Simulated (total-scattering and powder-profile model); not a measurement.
# Pair distribution function of MgNiGe

MgNiGe in the orthorhombic space group Pnma; a = 6.474 Å, b = 4.072 Å and c = 6.943 Å. Total scattering of X-rays by this structure would give the G(r) below, computed and cut at Q = 25 Å⁻¹.

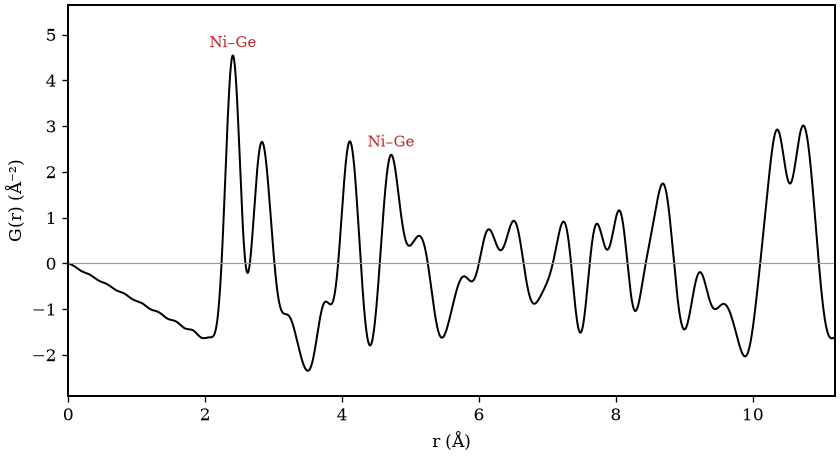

Ni–Ge pairs make the first peak, at 2.40 Å. In the structure Ni has four Ge neighbours at 2.39 to 2.44 Å. Mg–Ni pairs at 2.74 to 2.89 Å lie under the same peak or beside it. Next come Mg–Ge pairs at 2.80 to 2.84 Å and Ni–Ni pairs at 2.95 Å. Below the first distance there are no pairs, so G(r) falls along −4πρ₀r, here with ρ₀ = 0.066 atoms/Å³; the ripples on that line and between the peaks come from the cut at Q = 25 Å⁻¹. With X-rays a pair counts by the product of its electrons: Ge–Ge weighs 7.1 times as much as Mg–Mg.
